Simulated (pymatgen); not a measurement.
# Reading strain from powder lines: Bi₂S₃

Bismuthinite (Bi₂S₃), orthorhombic, space group Pnma (No. 62), a = 11.345 Å, b = 3.994 Å and c = 11.193 Å. Kinematic patterns for Cu Kα₁ radiation (1.5406 Å), computed for this cell and for copies with all axes scaled by −2.0 % and −1.0 %.

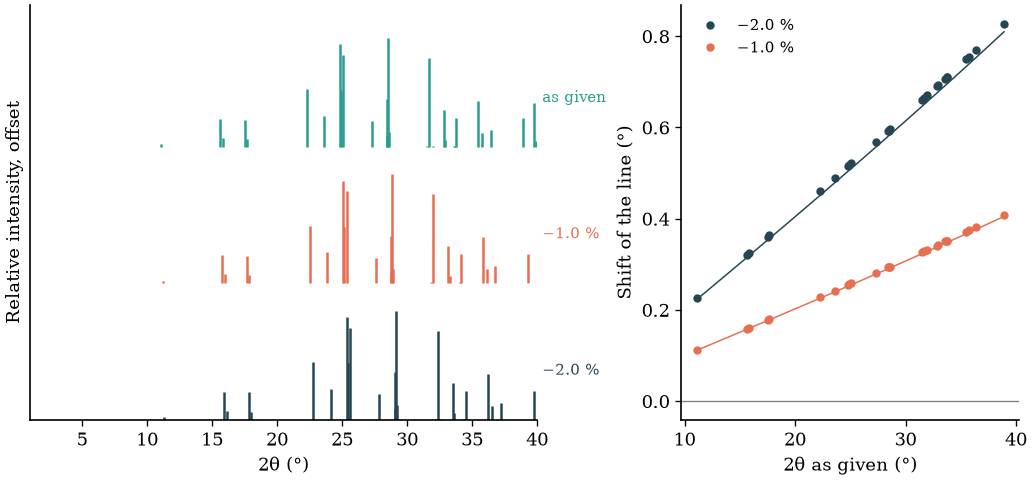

When every axis shrinks by 2.0 %, (101) at 11.10° moves by 0.23° and (410) at 38.91° by 0.83°. Differentiating Bragg's law gives Δ(2θ) = −2 tan θ · Δd/d (the curves on the right), so the same strain shifts lines at high angles most. That's why lattice constants are best taken from them.

Measured cost of the runs behind these results (pymatgen, X-ray powder pattern, Bi2S3): 2 runs, 1.5 s each, on 1 thread of Arm Neoverse V1, shared host.
